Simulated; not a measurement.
```xyz
4
Lattice="3.8903 0.0000 0.0000 -1.9452 3.3691 0.0000 0.0000 0.0000 6.3183" Properties=species:S:1:pos:R:3 pbc="T T T"
Ga    1.9452    1.1230    3.1595
Ga    0.0000    2.2461    0.0004
P     1.9452    1.1230    5.5218
P     0.0000    2.2461    2.3627
```

Space group P6₃mc; a structure from a database of computed crystals, not necessarily the ambient phase; computed pressure about −2 GPa in this cell.

The calculation used DFT PBEsol, scalar-relativistic, plane waves, PAW.

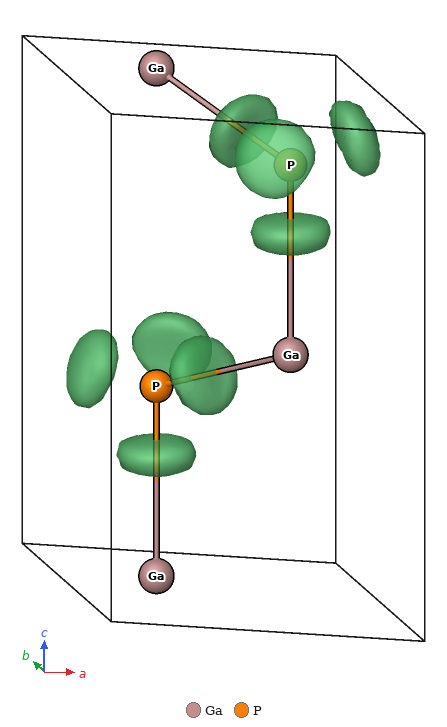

GaP. Isosurface of the electron localisation function at 0.85 (green), seen slightly off an axis. Only the valence region is drawn (cores and ρ < 0.01 e/Å³ removed). Sticks mark near contacts.

Core electrons are frozen (PAW), and the valence fields are smoothed inside the atomic spheres.

Where are the electrons localised?

Answer. At this value the surface marks out eight lobes of the valence shell of P pointing towards Ga (polar bonds), counted in one cell of 4 atoms. Regions shared between cells count once. Along the contacts the grid gives the following. Ga–P (2.36 Å): the ELF peaks at about 0.90 in the valence shell of P, 0.7 Å from its nucleus, and is about 0.75 at the midpoint.

The PBEsol single point behind this (4 atoms in its input) needed 4 s of wall time on one thread of Intel Xeon 6975P-C (Granite Rapids), with a peak memory of 0.39 GiB. Launch command: `dft run input.yaml --threads 1 --pin off --max-ram 2048MiB --backend cpu --events-out ev --progress --plain --runs-dir out`. The host was shared, so the time is rough. The program was a development build.
